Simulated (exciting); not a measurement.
## Electron–core-hole interaction in the O K spectrum of BaO

How far do the exchange and direct terms reshape the O K edge of BaO?

Program: exciting sodium. Level of theory: X-ray absorption, core-level Bethe-Salpeter equation, exchange and statically screened direct term, Tamm-Dancoff, all-electron LAPW+lo LDA. Results are calculated unless marked as measured.

The database entry behind the starting cell differs from later determinations by our own check (about 0.7 % short), so it need not match the best structure at ambient conditions.

## Step 1: The structure

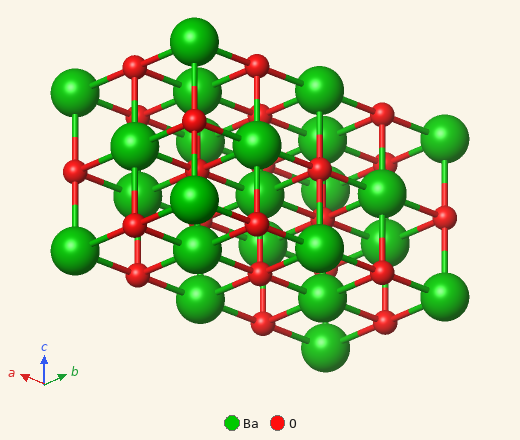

The cell as given, from a free direction (barium green, oxygen red). 2×1×1 cells are drawn. This picture shows the conventional cell, with its axes. Some periodic images of atoms are drawn too.

As a file:

```xyz
2
Lattice="0.0000 2.7500 2.7500 2.7500 0.0000 2.7500 2.7500 2.7500 0.0000" Properties=species:S:1:pos:R:3 pbc="T T T"
Ba    0.0000    0.0000    0.0000
O     2.7500    2.7500    2.7500
```

Differences between curves are given as r.m.s. difference over r.m.s. height.

## Step 2: Ground state

The species files are the program's own, with muffin-tin radii set in the input.

File input.xml:

```
<input>
  <title>BaO</title>
  <structure speciespath="." autormt="false" epslat="1.0e-5">
    <crystal>
      <basevect>0.0000000000 5.1967468418 5.1967468418</basevect>
      <basevect>5.1967468418 0.0000000000 5.1967468418</basevect>
      <basevect>5.1967468418 5.1967468418 0.0000000000</basevect>
    </crystal>
    <species speciesfile="Ba.xml" rmt="2.464">
      <atom coord="0.0000000000 0.0000000000 0.0000000000"/>
    </species>
    <species speciesfile="O.xml" rmt="2.300">
      <atom coord="0.5000000000 0.5000000000 0.5000000000"/>
    </species>
  </structure>
  <groundstate do="fromscratch" xctype="LDA_PW" ngridk="4 4 4" rgkmax="7" gmaxvr="14" nempty="8" swidth="0.001" maxscl="100" epsengy="1e-5"/>
</input>
```

Started as:

```sh
OMP_NUM_THREADS=1 mpirun -n 2 exciting
```

What it wrote:

```text
EXCITING SODIUM started
********************************************************************************
* Ground-state run starting from atomic densities                              *
********************************************************************************
+ Starting initialization                                                      +
 Lattice vectors (cartesian) :
      0.0000000000      5.1967468418      5.1967468418
      5.1967468418      0.0000000000      5.1967468418
      5.1967468418      5.1967468418      0.0000000000
 Reciprocal lattice vectors (cartesian) :
     -0.6045306322      0.6045306322      0.6045306322
      0.6045306322     -0.6045306322      0.6045306322
      0.6045306322      0.6045306322     -0.6045306322
 Unit cell volume                           :     280.6885377356
 Brillouin zone volume                      :       0.8837204948
 Species :    1 (Ba)
     parameters loaded from                 :    Ba.xml
     name                                   :    barium
     nuclear charge                         :     -56.00000000
     electronic charge                      :      56.00000000
     atomic mass                            :  250331.80700000
     muffin-tin radius                      :       2.46400000
     # of radial points in muffin-tin       :     600
     atomic positions (lattice) :
       1 :   0.00000000  0.00000000  0.00000000
 Species :    2 (O)
     parameters loaded from                 :    O.xml
     name                                   :    oxygen
     nuclear charge                         :      -8.00000000
     electronic charge                      :       8.00000000
     atomic mass                            :   29165.12203000
     muffin-tin radius                      :       2.30000000
     # of radial points in muffin-tin       :     250
     atomic positions (lattice) :
       1 :   0.50000000  0.50000000  0.50000000
 Total number of atoms per unit cell        :       2
 Spin treatment                             :    spin-unpolarised
 Number of Bravais lattice symmetries       :      48
 Number of crystal symmetries               :      48
 k-point grid                               :       4    4    4
 Total number of k-points                   :       8
 k-point set is reduced with crystal symmetries
 R^MT_min * |G+k|_max (rgkmax)              :       7.00000000
 Species with R^MT_min                      :       2 (O)
 Maximum |G+k| for APW functions            :       3.04347826
 Maximum |G| for potential and density      :      14.00000000
 G-vector grid sizes                        :      36    36    36
 Total number of G-vectors                  :   13107
 Maximum angular momentum used for
     APW functions                          :       8
     computing H and O matrix elements      :       8
     potential and density                  :       8
     inner part of muffin-tin               :       2
 Total nuclear charge                       :     -64.00000000
 Total electronic charge                    :      64.00000000
 Total core charge                          :      38.00000000
 Total valence charge                       :      26.00000000
 Number of empty states                     :       8
 Total number of valence states             :      22
 Maximum Hamiltonian size                   :     163
 Maximum number of plane-waves              :     144
 Total number of local-orbitals             :      19
 Exchange-correlation type                  :       3
     Perdew-Wang, Phys. Rev. B 45, 13244 (1992)
 Smearing scheme                            :    Gaussian
 Smearing width                             :       0.00100000
 Using multisecant Broyden potential mixing
+ Ending initialization                                                        +
********************************************************************************
* Groundstate module started                                                   *
********************************************************************************
 Output level for this task is set to normal
+ Self-consistent loop started                                                 +
 Density and potential initialised from atomic data
+ SCF iteration number :    1                                                  +
 Total energy                               :     -8204.52110495
 _______________________________________________________________
 Fermi energy                               :         0.18524606
 Kinetic energy                             :      8757.52992544
 Coulomb energy                             :    -16761.52522190
 Exchange energy                            :      -194.52887327
 Correlation energy                         :        -5.99693521
 DOS at Fermi energy (states/Ha/cell)       :         0.00000000
 Electron charges :
     core                                   :        38.00000000
     core leakage                           :         0.00005911
     valence                                :        26.00000000
     interstitial                           :         2.05607438
     charge in muffin-tin spheres :
                  atom     1    Ba          :        52.75460294
                  atom     2     O          :         9.18932267
     total charge in muffin-tins            :        61.94392562
     total charge                           :        64.00000000
 Estimated fundamental gap                  :         0.18158620
        valence-band maximum at    7      0.5000  0.5000  0.0000
     conduction-band minimum at    7      0.5000  0.5000  0.0000
[... further iterations ...]
| Convergence targets achieved. Performing final SCF iteration                 +
 Total energy                               :     -8208.06749068
 _______________________________________________________________
 Fermi energy                               :         0.23856123
 Kinetic energy                             :      8753.70803680
 Coulomb energy                             :    -16761.57950079
 Exchange energy                            :      -194.21431534
 Correlation energy                         :        -5.98171134
 DOS at Fermi energy (states/Ha/cell)       :         0.00000000
 Electron charges :
     core                                   :        38.00000000
     core leakage                           :         0.00005811
     valence                                :        26.00000000
     interstitial                           :         2.43392750
     charge in muffin-tin spheres :
                  atom     1    Ba          :        52.98126586
                  atom     2     O          :         8.58480664
     total charge in muffin-tins            :        61.56607250
     total charge                           :        64.00000000
 Estimated fundamental gap                  :         0.06718483
        valence-band maximum at    7      0.5000  0.5000  0.0000
     conduction-band minimum at    7      0.5000  0.5000  0.0000
+ Self-consistent loop stopped                                                 +
 STATE.OUT is written
********************************************************************************
* Groundstate module stopped                                                   *
********************************************************************************
 Total time spent (seconds)                 :        70.01
- CAUTION! Warnings have been written in file WARNING.OUT !                    -
| EXCITING SODIUM stopped                                                      =
```

Wall time 72 s (2 MPI ranks of Arm Neoverse N1, shared host).

The warnings file holds hints only, no warning.

The mesh shows a gap of 1.83 eV. Core levels (Dirac, from the valence top):

| atom | level | energy (eV) |
| --- | --- | --- |
| Ba | 2p3/2 | -5149.2 |
| Ba | 3s1/2 | -1231.7 |
| Ba | 3p1/2 | -1089.4 |
| Ba | 3p3/2 | -1015.7 |
| Ba | 3d3/2 | -765.1 |
| Ba | 3d5/2 | -749.4 |
| Ba | 4s1/2 | -234.5 |
| Ba | 4p1/2 | -182.8 |
| Ba | 4p3/2 | -167.3 |
| O | 1s1/2 | -499.7 |

## Step 3: A richer basis for the empty states

Each species file gets more local orbitals, built from u and its energy derivative at 0.15 Ha and u at 0.9 Ha.

input.xml is that of step 2.

File SPECIES.xml, added lines:

```
<lo l="L">  <!-- L = 0, 1, 2, and 3 from Cs on -->
  <wf matchingOrder="0" trialEnergy="0.1500" searchE="false"/>
  <wf matchingOrder="1" trialEnergy="0.1500" searchE="false"/>
  <wf matchingOrder="0" trialEnergy="0.9000" searchE="false"/>
</lo>
```

Started as:

```sh
OMP_NUM_THREADS=1 mpirun -n 2 exciting
```

What it wrote:

```text
EXCITING SODIUM started
********************************************************************************
* Ground-state run starting from atomic densities                              *
********************************************************************************
+ Starting initialization                                                      +
[... lattice and species ...]
 Spin treatment                             :    spin-unpolarised
 Number of Bravais lattice symmetries       :      48
[...]
+ Self-consistent loop stopped                                                 +
 STATE.OUT is written
********************************************************************************
* Groundstate module stopped                                                   *
********************************************************************************
 Total time spent (seconds)                 :        21.42
- CAUTION! Warnings have been written in file WARNING.OUT !                    -
| EXCITING SODIUM stopped                                                      =
[key lines of the parts left out:]
Total energy                               :     -8208.06913094
Fermi energy                               :         0.23936941
```

Elapsed: 22 s, on 2 MPI ranks.

Against the first ground state the total energy moves by -22 meV an atom and the gap by -0.01 eV.

[end of part 1 of 3]

[Banner, clock and machine lines of the logs are left out without a mark of their own.]

[Logs are printed without paths, hosts, clocks, repeated set-up lines and the standing remarks that a program may print on its own settings, such as how far it seeks lower states.]

[Hosts, paths, dates, database ids (printed as entryN), source tags and the programs' standing remarks are cut or masked in the printed files.]
